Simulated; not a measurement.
# EuAl4RhSi2: valence-band photoemission, part 2 of 5

What would valence photoemission of EuAl4RhSi2 look like, and what sets its shape?

DFT, PBEsol, plane-wave PAW, default files, scalar-relativistic (the session's first sound run).

So far: The starting structure; The base run.

## 2. The base run (continued)

Window up to 5.7 eV. Shell moments, by row:

| element | shell | occupied states an atom | centre of occupied part (eV) | rms width of occupied part (eV) | centre up to the window's top (eV) | rms width up to the window's top (eV) |
| --- | --- | --- | --- | --- | --- | --- |
| Eu | 6s | 0.3341 | -6.801 | 3.629 | -0.01104 | 5.11 |
| Eu | 5p | 5.798 | -19.03 | 1.105 | -19.03 | 1.105 |
| Eu | 6p* | 0.3246 | -4.426 | 3.154 | 2.272 | 3.548 |
| Eu | 5d | 2.014 | -3.911 | 3.083 | 1.388 | 3.718 |
| Eu | 4f | 6.821 | -0.5596 | 0.4736 | 1.748 | 2.364 |
| Rh | 5s | 0.5078 | -5.93 | 2.85 | -1.577 | 5.059 |
| Rh | 5p* | 0.224 | -2.949 | 2.298 | 2.814 | 2.689 |
| Rh | 4d | 8.592 | -3.336 | 1.2 | -2.701 | 2.209 |
| Si | 3s | 1.15 | -7.83 | 2.848 | -3.941 | 5.788 |
| Si | 3p | 2.931 | -3.971 | 2.84 | -1.84 | 4.075 |
| Al | 3s | 0.8386 | -5.848 | 2.599 | -1.656 | 4.879 |
| Al | 3p | 1.973 | -4.267 | 2.949 | -0.7661 | 4.442 |

Shapes are the site's partial DOS without matrix elements, which overweights lines from ligand s bands. Emission peaks, by row:

| line | energy (eV) | height (%) |
| --- | --- | --- |
| Rh L-beta2 | -3.25 | 100 |
| Si K-beta | -5.85 | 49.28 |
| Si K-beta | -2.65 | 100 |
| Si K-beta, E along x | -5.7 | 45.43 |
| Si K-beta, E along x | -2.6 | 116.8 |
| Si K-beta, E along y | -5.7 | 45.43 |
| Si K-beta, E along y | -2.6 | 116.8 |
| Si K-beta, E along z | -8.7 | 28.35 |
| Si K-beta, E along z | -6 | 59.63 |
| Si K-beta, E along z | -2.8 | 67.95 |
| Si L2,3 | -9.7 | 100 |
| Si L2,3 | -6.05 | 18.51 |
| Si L2,3 | -4.45 | 27.46 |
| Si L2,3 | -2.95 | 15.35 |
| Al K-beta | -3.65 | 100 |
| Al K-beta, E along x | -9.5 | 29.05 |
| Al K-beta, E along x | -3.7 | 104.4 |
| Al K-beta, E along x | -1.65 | 73.6 |
| Al K-beta, E along y | -9.5 | 29.05 |
| Al K-beta, E along y | -3.7 | 104.4 |
| Al K-beta, E along y | -1.65 | 73.6 |
| Al K-beta, E along z | -4.35 | 98.68 |
| Al K-beta, E along z | -2.85 | 99.12 |
| Al L2,3 | -9.25 | 27.66 |
| Al L2,3 | -5.85 | 100 |
| Al L2,3 | -1.05 | 20.73 |

The spectra weight each projected shell by its atomic cross section (Dirac–Hartree–Slater) and angular factor, for unpolarised light with the analyser at 54.7° from the beam. Broadening, on top of any smearing of the DOS itself: a Gaussian of 0.2 eV and a Lorentzian of 0.2 eV plus 0.05 times the binding energy (full widths), Fermi edge at 77 K. Curves are cut 10 eV under the photon energy, above any shell that the free atom's threshold puts out of reach, or at the lower edge of the window: 11.2 eV at 21.2 eV, 21.8 eV at 60 eV, 21.8 eV at 600 eV, 21.8 eV at 1486.7 eV and 21.8 eV at 9251.7 eV. A star in tables and legends marks shells that hold the states left over by the projection (0.7 % of the filled ones), a stand-in for orbitals that the files don't project on. Dipole terms alone, which is rough above 3 keV; no background, satellites or final-state effects.

How the area divides among the shells (%):

| shell | 21.2 eV | 60 eV | 600 eV | 1486.7 eV | 9251.7 eV |
| --- | --- | --- | --- | --- | --- |
| Eu 5p | 0.0 | 7.8 | 8.1 | 23.1 | 75.3 |
| Eu 5d | 15.1 | 1.5 | 1.2 | 2.6 | 2.1 |
| Eu 4f | 4.0 | 33.2 | 58.6 | 35.7 | 3.4 |
| Rh 4d | 74.4 | 44.1 | 25.8 | 30.6 | 9.6 |
| Si 3s | 0.8 | 2.1 | 1.7 | 2.8 | 3.8 |
| Si 3p | 2.4 | 4.9 | 1.6 | 1.2 | 0.3 |
| Al 3s | 1.5 | 2.2 | 1.7 | 2.7 | 3.4 |
| Al 3p | 1.6 | 4.1 | 1.0 | 0.7 | 0.2 |

At the Fermi level the DOS is 2.33 states/eV a cell, and on the broadened curves Al 3p holds 36 % of the total there.

## 3. With spin–orbit coupling

This step: DFT, PBEsol, plane-wave PAW, default files, with spin-orbit coupling.

Spin–orbit coupling splits and shifts levels of heavy atoms, so the bands are solved again with spinors.

File input.yaml:

```yaml
crystal:
  lattice:
    - [4.176, 0.0, 0.0]
    - [0.0, 4.176, 0.0]
    - [0.0, 0.0, 8.289]
  atoms:
    - { symbol: Eu, position: [0.0, 0.0, 0.5], spin: 7.0, spin_axis: [0, 0, 1] }
    - { symbol: Rh, position: [0.0, 0.0, 0.0], spin: 0.6, spin_axis: [0, 0, 1] }
    - { symbol: Si, position: [0.5, 0.5, 0.6426] }
    - { symbol: Si, position: [0.5, 0.5, 0.3574] }
    - { symbol: Al, position: [0.5, 0.0, 0.832] }
    - { symbol: Al, position: [0.0, 0.5, 0.832] }
    - { symbol: Al, position: [0.5, 0.0, 0.168] }
    - { symbol: Al, position: [0.0, 0.5, 0.168] }
magnetization:
  noncollinear: true
  spin_orbit: true
kpoints:
  mp_grid: { grid: [8, 8, 4] }
  band_path:
    path:
      - [[0.0, 0.0, 0.0], [0.0, 0.5, 0.0], [0.5, 0.5, 0.0], [0.0, 0.0, 0.0], [0.0, 0.0, 0.5], [0.0, 0.5, 0.5], [0.5, 0.5, 0.5], [0.0, 0.0, 0.5]]
      - [[0.0, 0.5, 0.0], [0.0, 0.5, 0.5]]
      - [[0.5, 0.5, 0.0], [0.5, 0.5, 0.5]]
    npoints: 10
scf:
  occupations: { method: fermi_dirac, width: 0.05 }
  n_extra_bands: 40
hamiltonian:
  xc: pbesol
  pseudopotentials: { kind: paw_fr }
output:
  forces: true
  stress: true
  dos:
    projected: true
    de: 0.05
    e_range: [-30, 12]
    nscf_kmesh: { grid: [14, 14, 8] }
    method: { smearing: { sigma: 0.08, scheme: gaussian } }
  fatbands: true
```

The run is started by

```sh
dft run input.yaml --threads 2 --pin off --max-ram 4096MiB --backend cpu --events-out ev --progress --plain --runs-dir out
```

Numbers of over 12 decimals in the logs are rounded to 6 here.

Log:

```text
Warning: output.stress: scf.convergence.dr2_threshold = 1e-7 eV (the SCF's general default) is looser than the 8e-10 eV advised for a printed stress (1e-10 eV for each atom of the cell: 8). What an SCF threshold leaves in a stress goes as its square root, and in the free energy as the threshold itself, and one threshold admits the most on a small cell: [figures from the program's tests cut] Set scf.convergence.dr2_threshold to 8e-10 eV or tighter. The threshold is an SCF's pass mark: one that does not reach it within its budget of iterations ends unconverged, or closes short of it on a stop that the run arms, and scf.convergence.dr2_threshold's page says what that costs each kind of run
Eu: projections on atomic orbitals take those of the free atom [Kr 4d10] 4f7 5s2 5p6 5d0 6s2, of charge +0.00 (hamiltonian.pseudopotentials.projection_atoms); the dataset's partial waves leave at most 9.9e-4 of an orbital's norm unspanned inside its sphere
scf.n_extra_bands = 40 over 54 filled bands (N_el = 54.0): the run solves 94 bands
Engine: dft, aarch64-unknown-linux-gnu
Pseudopotentials: kind: paw_fr
Pseudopotential: Eu, paw_fr, valence charge 17, recommended cutoff 420 eV (normal), Eu.paw#standard-fr
Pseudopotential: Rh, paw_fr, valence charge 17, recommended cutoff 420 eV (normal), Rh.paw#standard-fr
Pseudopotential: Si, paw_fr, valence charge 4, recommended cutoff 420 eV (normal), Si.paw#standard-fr
Pseudopotential: Al, paw_fr, valence charge 3, recommended cutoff 420 eV (normal), Al.paw#standard-fr
Functional definition: PBEsol
  exchange = pbesol_x
  correlation = pbesol_c
Crystal: 8 atoms, lattice volume = 144.552 Å³
Basis set: ecut = 420 eV, 2779 PW (Γ), exchange–correlation on 60×60×120 points (8 copies of the dense FFT grid, shifted against one another)
Bands: 94, of which v1, the nominal top of the filled ones, is band 54 counted from 1 (53 counted from 0)
Symmetry: 8 space group operations + 8 with time reversal
Magnetic group: BNS 123.345 (UNI 1005), of the structure as read, at distance tolerance 5.2e-5 Å
k-points: 45 of 256 (time reversal used)
Projection manifold: j_resolved (fully-relativistic pseudo-atomic orbitals)
Non-local potential: Eu, projectors of the file, l = 0: 3, l = 1: 4, l = 2: 4, l = 3: 6
Non-local potential: Rh, projectors of the file, l = 0: 3, l = 1: 4, l = 2: 4, l = 3: 2
Non-local potential: Si, projectors of the file, l = 0: 2, l = 1: 4, l = 2: 4
Non-local potential: Al, projectors of the file, l = 0: 2, l = 1: 4, l = 2: 2
PAW form: soft (Blöchl's): semilocal exchange-correlation on the pseudo side does not see the compensation charge
PAW frozen core: Eu, regenerated for the run's functional, and the local potential with it (the file was generated under x = pbe(κ = 0.804, μ = 0.219515), c = pbe(β = 0.066725))
[...]
SCF iter   4: F=—  HF=-18376.306575 eV  |F-HF|=—  |Δ(HF+E_count)|=    1.61e1  Δρ=6.28e-1  dr2=7.21e2  dr2_m=1.20e1  ethr=3.10e-3  |M|=5.17e-1 ∫|m|=5.44e-1 μB  |m|>n=0.0e0 m-floor=0.0e0 τ_xc=8.7e-4 mc-row=0.0e0  β_m=0.30  ⟨swp⟩=4.1  Hψ=10565  notcnv=0  defer=1102
SCF iter   5: F=—  HF=-18357.311275 eV  |F-HF|=—  |Δ(HF+E_count)|=    1.90e1  Δρ=3.60e-1  dr2=3.14e0  dr2_m=4.29e1  ethr=3.10e-3  |M|=6.40e0 ∫|m|=6.53e0 μB  |m|>n=0.0e0 m-floor=0.0e0 τ_xc=6.8e-4 mc-row=0.0e0  β_m=0.30  ⟨swp⟩=4.5  Hψ=9288  notcnv=0  defer=1225
SCF iter   6: F=—  HF=-18421.362950 eV  |F-HF|=—  |Δ(HF+E_count)|=    6.41e1  Δρ=5.71e-1  dr2=5.58e2  dr2_m=1.57e1  ethr=3.10e-3  |M|=2.20e-1 ∫|m|=3.35e-1 μB  |m|>n=0.0e0 m-floor=0.0e0 τ_xc=4.8e-4 mc-row=0.0e0  β_m=0.30  ⟨swp⟩=5.0  Hψ=11432  notcnv=0  defer=1022
SCF iter   7: F=—  HF=-18357.377059 eV  |F-HF|=—  |Δ(HF+E_count)|=    6.40e1  Δρ=3.33e-1  dr2=3.02e0  dr2_m=3.68e1  ethr=3.10e-3  |M|=6.48e0 ∫|m|=6.60e0 μB  |m|>n=0.0e0 m-floor=0.0e0 τ_xc=2.4e-4 mc-row=0.0e0  β_m=0.30  ⟨swp⟩=3.6  Hψ=10201  notcnv=0  defer=1242
SCF iter   8: F=—  HF=-18358.858713 eV  |F-HF|=—  |Δ(HF+E_count)|=    1.48e0  Δρ=1.65e-1  dr2=9.18e0  dr2_m=8.99e0  ethr=3.10e-3  |M|=5.81e0 ∫|m|=5.91e0 μB  |m|>n=0.0e0 m-floor=0.0e0 τ_xc=4.7e-4 mc-row=0.0e0  β_m=0.30  ⟨swp⟩=4.1  Hψ=8823  notcnv=0  defer=958
SCF iter   9: F=—  HF=-18359.082399 eV  |F-HF|=—  |Δ(HF+E_count)|=   2.24e-1  Δρ=1.82e-1  dr2=1.74e-1  dr2_m=1.10e1  ethr=3.10e-3  |M|=6.56e0 ∫|m|=6.67e0 μB  |m|>n=0.0e0 m-floor=0.0e0 τ_xc=5.2e-4 mc-row=0.0e0  β_m=0.30  ⟨swp⟩=2.1  Hψ=5395  notcnv=0  defer=1134
[...]
spin-set hold released at iteration 11 (site moments contracting): the magnetisation degrees of freedom join the quasi-Newton model from the next iteration; the mixer history was flushed
[...]
SCF iter  24: F=—  HF=-18360.096144 eV  |F-HF|=—  |Δ(HF+E_count)|=   4.63e-4  Δρ=3.42e-4  dr2=2.00e-4  dr2_m=3.24e-5  ethr=1.42e-5  |M|=6.81e0 ∫|m|=6.96e0 μB  |m|>n=0.0e0 m-floor=0.0e0 τ_xc=3.3e-4 mc-row=0.0e0  β_m=0.70  ⟨swp⟩=2.0  Hψ=3193  notcnv=0  defer=1308
SCF iter  25: F=—  HF=-18360.096135 eV  |F-HF|=—  |Δ(HF+E_count)|=   8.92e-6  Δρ=2.00e-4  dr2=7.34e-5  dr2_m=1.33e-5  ethr=3.70e-7  |M|=6.81e0 ∫|m|=6.96e0 μB  |m|>n=0.0e0 m-floor=0.0e0 τ_xc=3.2e-4 mc-row=0.0e0  β_m=0.81  ⟨swp⟩=2.0  Hψ=3211  notcnv=0  defer=1308
SCF iter  26: F=—  HF=-18360.096223 eV  |F-HF|=—  |Δ(HF+E_count)|=   8.77e-5  Δρ=1.27e-4  dr2=3.08e-5  dr2_m=4.89e-6  ethr=1.36e-7  |M|=6.81e0 ∫|m|=6.96e0 μB  |m|>n=0.0e0 m-floor=0.0e0 τ_xc=3.2e-4 mc-row=0.0e0  β_m=0.90  ⟨swp⟩=1.0  Hψ=3003  notcnv=0  defer=1308
SCF iter  27: F=—  HF=-18360.096221 eV  |F-HF|=—  |Δ(HF+E_count)|=   1.22e-6  Δρ=2.39e-5  dr2=1.30e-6  dr2_m=1.53e-8  ethr=5.70e-8  |M|=6.81e0 ∫|m|=6.96e0 μB  |m|>n=0.0e0 m-floor=0.0e0 τ_xc=3.1e-4 mc-row=0.0e0  β_m=0.68  ⟨swp⟩=1.0  Hψ=2920  notcnv=0  defer=1308
SCF iter  28: F=-18360.096221 eV  HF=-18360.096221 eV  |F-HF|=3.63e-8  |Δ(HF+E_count)|=   1.39e-7  Δρ=5.09e-6  dr2=5.82e-8  dr2_m=3.41e-9  ethr=1.85e-10  |M|=6.81e0 ∫|m|=6.96e0 μB  |m|>n=0.0e0 m-floor=0.0e0 τ_xc=3.1e-4 mc-row=0.0e0  ⟨swp⟩=15.7  Hψ=30765  notcnv=0
SCF 1 converged in 28 iterations: F = -18360.096221 eV  dr2 = 5.82e-8
[...]
NSCF: frozen V_eff on 93 k-points
NSCF: frozen V_eff on 180 k-points
```

Elapsed: 22 min, on 2 threads of Arm Neoverse N1, shared host; peak memory 2.3 GiB.

The run was cut off at the time limit after its SCF cycle had converged; no result of it is taken.

## 4. Antiparallel moments

This step: DFT, PBEsol, plane-wave PAW, default files, scalar-relativistic.

The spectrum can hang on the magnetic order, so an antiparallel start is tried.

input.yaml, as its differences from that of step 3:

```diff
@@ -6,4 +6,4 @@
   atoms:
-    - { symbol: Eu, position: [0.0, 0.0, 0.5], spin: 7.0, spin_axis: [0, 0, 1] }
-    - { symbol: Rh, position: [0.0, 0.0, 0.0], spin: 0.6, spin_axis: [0, 0, 1] }
+    - { symbol: Eu, position: [0.0, 0.0, 0.5], spin: 7.0 }
+    - { symbol: Rh, position: [0.0, 0.0, 0.0], spin: -0.6 }
     - { symbol: Si, position: [0.5, 0.5, 0.6426] }
@@ -15,4 +15,3 @@
 magnetization:
-  noncollinear: true
-  spin_orbit: true
+  spin_polarized: true
 kpoints:
@@ -27,6 +26,6 @@
   occupations: { method: fermi_dirac, width: 0.05 }
-  n_extra_bands: 40
+  n_extra_bands: 20
 hamiltonian:
   xc: pbesol
-  pseudopotentials: { kind: paw_fr }
+  pseudopotentials: { kind: paw }
 output:
@@ -39,3 +38,2 @@
     nscf_kmesh: { grid: [14, 14, 8] }
-    method: { smearing: { sigma: 0.08, scheme: gaussian } }
   fatbands: true
```

Log:

```text
[...]
Crystal: 8 atoms, lattice volume = 144.552 Å³
Basis set: ecut = 420 eV, 2779 PW (Γ), exchange–correlation on 60×60×120 points (8 copies of the dense FFT grid, shifted against one another)
Bands: 47, of which v1, the nominal top of the filled ones, is band 27 counted from 1 (26 counted from 0)
Symmetry: 16 space group operations
[...]
k-points: 45 of 256
[...]
Starting moments: Σ|m| = 7.6 μB on 2 of 8 sites
[...]
SCF iter   1: F=—  HF=-18352.673431 eV  |F-HF|=—  |Δ(HF+E_count)|=         —  Δρ=5.17e-2 (↑4.66e-2 ↓5.17e-2)  dr2=2.93e1  dr2_m=6.19e-1  M=6.995 μB ∫|m|=7.236 μB  β_m=0.30  ethr=3.10e-3  ⟨swp⟩=6.8  Hψ=19561  notcnv=0  defer=128
[...]
SCF iter  13: F=-18349.228356 eV  HF=-18349.228356 eV  |F-HF|=1.82e-8  |Δ(HF+E_count)|=   2.30e-9  Δρ=2.52e-6 (↑2.52e-6 ↓1.00e-6)  dr2=1.77e-8  dr2_m=1.87e-9  M=6.872 μB ∫|m|=7.027 μB  ethr=3.21e-11  ⟨swp⟩=12.1  Hψ=24666  notcnv=0
SCF 1 converged in 13 iterations: F = -18349.228356 eV  dr2 = 1.77e-8
[...]
NSCF: frozen V_eff on 93 k-points
[...]
SCF converged after 13 iterations
Magnetization: 6.8720 μB (30.4360 up, 23.5640 down)
Absolute magnetization: 7.0278 μB (∫|ρ↑−ρ↓|, with the PAW one-centre terms)
[...]
Per-site moments (μB) at R_I (Å): [(6.697961, 1.312025), (0.000583608, 1.035280), (-0.010072, 0.975159), (-0.010072, 0.975159), (-0.00241814, 1.035280), (-0.00241814, 1.035280), (-0.00241814, 1.035280), (-0.00241814, 1.035280)]
Free energy (F): -18349.228356 eV
[...]
Internal energy: -18349.205186 eV  (E = F + TS)
E sigma→0 (E₀):  -18349.216771 eV
Entropy (-TS):   -0.023170 eV (-2.896 meV/atom)
Fermi energy:    10.364352 eV
[...]
--- Forces (eV/Å), atoms counted from 1 ---
  atom   1  Eu    -0.00000000     0.00000000     0.00000000
  atom   2  Rh     0.00000000     0.00000000     0.00000000
  atom   3  Si     0.00000000     0.00000000    -0.15446145
  atom   4  Si     0.00000000     0.00000000     0.15446145
  atom   5  Al     0.00000000     0.00000000     0.00412388
  atom   6  Al     0.00000000     0.00000000     0.00412388
  atom   7  Al     0.00000000     0.00000000    -0.00412388
  atom   8  Al     0.00000000     0.00000000    -0.00412388
  max |Σ_I F_I| component: 2.78e-17 eV/Å
--- Stress (GPa, compression-positive) ---
       -2.307752       0.000000       0.000000
        0.000000      -2.307752       0.000000
        0.000000       0.000000      -3.042606
  P = ⅓ Tr σ = -2.5527 GPa (-25.527 kbar)
--- Band table (eV; the first three rows and the last of 90) ---
  k-point 0 ↑: bands = [... 23 lower, 9.5196, 9.7026, 9.7026, 9.8768, 9.9783, 9.9783, 10.0218, 10.7566, ... 16 higher]
  k-point 1 ↑: bands = [... 23 lower, 9.5760, 9.8266, 9.8266, 9.8773, 10.0326, 10.0326, 10.0445, 10.6993, ... 16 higher]
  k-point 2 ↑: bands = [... 23 lower, 9.8636, 9.8636, 9.8777, 9.9139, 10.0883, 10.0890, 10.0890, 11.0453, ... 16 higher]
  k-point 44 ↓: bands = [... 23 lower, 8.0718, 10.9224, 11.8796, 11.8796, 13.6995, 14.0566, 14.3961, 14.3961, ... 16 higher]
```

The job ended after 3.1 min (2 threads; peak memory 1.2 GiB; 6.2 min of CPU time).

Electronic bands along the path, in eV, zero at the Fermi level; # counts the bands kept:

| point | up #21 | up #22 | up #23 | up #24 | down #14 | down #15 | down #16 | down #17 |
| --- | --- | --- | --- | --- | --- | --- | --- | --- |
| Γ | -0.41 | -0.36 | 0.37 | 0.45 | -1.24 | -1.24 | -0.06 | 0.43 |
| X | -0.13 | -0.03 | 0.55 | 0.70 | -0.96 | 0.18 | 0.33 | 0.45 |
| M | -0.51 | -0.45 | -0.44 | 0.95 | -2.51 | -2.45 | -2.32 | 0.71 |
| Γ | -0.41 | -0.36 | 0.37 | 0.45 | -1.24 | -1.24 | -0.06 | 0.43 |
| Z | -0.30 | -0.30 | 0.66 | 0.79 | -1.51 | -0.20 | 0.35 | 0.83 |
| R | -0.38 | -0.06 | 0.02 | 0.12 | -1.87 | -0.59 | 0.08 | 0.30 |
| A | -0.51 | -0.45 | -0.45 | 0.68 | -2.49 | -2.49 | -2.31 | 0.54 |
| Z | -0.30 | -0.30 | 0.66 | 0.79 | -1.51 | -0.20 | 0.35 | 0.83 |
| jump to X | -0.13 | -0.03 | 0.55 | 0.70 | -0.96 | 0.18 | 0.33 | 0.45 |
| R | -0.38 | -0.06 | 0.02 | 0.12 | -1.87 | -0.59 | 0.08 | 0.30 |
| jump to M | -0.51 | -0.45 | -0.44 | 0.95 | -2.51 | -2.45 | -2.32 | 0.71 |
| A | -0.51 | -0.45 | -0.45 | 0.68 | -2.49 | -2.49 | -2.31 | 0.54 |

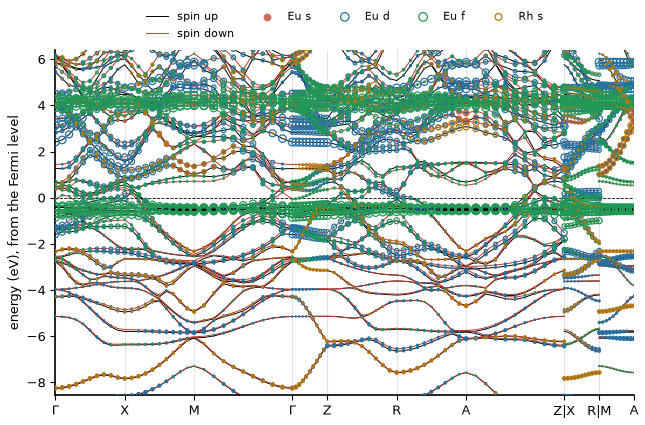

Electronic bands along the path; the two colours are the two spins; dots are coloured as in the legend, and their area grows with the weight.

The DOS has structure finer than the step of the table below, so its rows give means over 2 eV, whole bins alone (the curve runs from -21.7 to 5.67 eV). Peaks (eV: height): total -20.1: 18.4, -17.9: 15.6, -0.5: 30.0, 4.1: 21.5; Rh 4d -5.2: 1.00, -3.6: 4.37, -2.7: 3.87; Al 3p -3.8: 1.80, -3.6: 1.84, -3.3: 1.67, 4.7: 1.91; Eu 4f -0.5: 27.8, 4.1: 15.5; Si 3p -6.0: 1.23, -5.8: 1.20, -2.5: 1.98, 1.0: 0.818.

* holds the states left over by the projection beside any projected weight of its own, shared among the starred shells. The DOS by E, zero at the Fermi level; means over each step; 7 of 13 lines; values in states/eV/cell:

| E (eV) | total | Rh 4d | Al 3p | Eu 4f | Si 3p | Al 3s | Si 3s |
| --- | --- | --- | --- | --- | --- | --- | --- |
| -20 | 1.50 | 3.3e-5 | 0.0148 | 4.5e-5 | 0.0180 | 0.00149 | 0.00288 |
| -18 | 1.50 | 5.5e-5 | 0.0210 | 6.1e-5 | 0.0252 | 0.00241 | 0.00510 |
| -16 | 0 | 0 | 0 | 0 | 0 | 0 | 0 |
| -14 | 0 | 0 | 0 | 0 | 0 | 0 | 0 |
| -12 | 0.00343 | 0 | 1.3e-4 | 0 | 1.6e-5 | 9.0e-4 | 0.00127 |
| -10 | 1.36 | 0.00416 | 0.277 | 0.00107 | 0.0753 | 0.226 | 0.553 |
| -8 | 1.25 | 0.0268 | 0.359 | 0.00205 | 0.180 | 0.250 | 0.240 |
| -6 | 2.49 | 0.353 | 0.544 | 0.00656 | 0.549 | 0.707 | 0.109 |
| -4 | 4.95 | 2.20 | 1.31 | 0.0118 | 0.734 | 0.239 | 0.148 |
| -2 | 4.69 | 1.60 | 1.01 | 0.121 | 1.15 | 0.164 | 0.0679 |
| 0 | 5.80 | 0.203 | 0.866 | 3.36 | 0.454 | 0.260 | 0.114 |
| 2 | 4.29 | 0.232 | 1.06 | 0.136 | 0.421 | 0.613 | 0.184 |
| 4 | 8.50 | 0.154 | 1.44 | 3.21 | 0.442 | 0.601 | 0.295 |

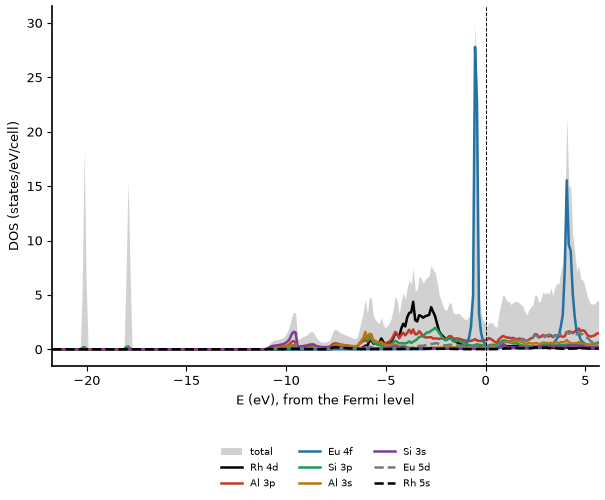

DOS against E.

No antiparallel state was reached: this cell holds a single atom with a sizeable moment, so it can't carry such an order.

(Continued in part 3 of 5.)

[Logs are printed without paths, hosts, clocks, repeated set-up lines and the standing remarks that a program may print on its own settings, such as how far it seeks lower states.]

[Hosts, paths, dates, database ids (printed as entryN), source tags and the programs' standing remarks are cut or masked in the printed files.]

[Maps of the electrostatic potential energy from the program leave out the sawtooth potential of an applied field or a dipole correction, so their vacuum need not be flat; work functions include it.]

[Peak lists hold at most the 14 tallest peaks of each spectrum; further lines can be left out.]
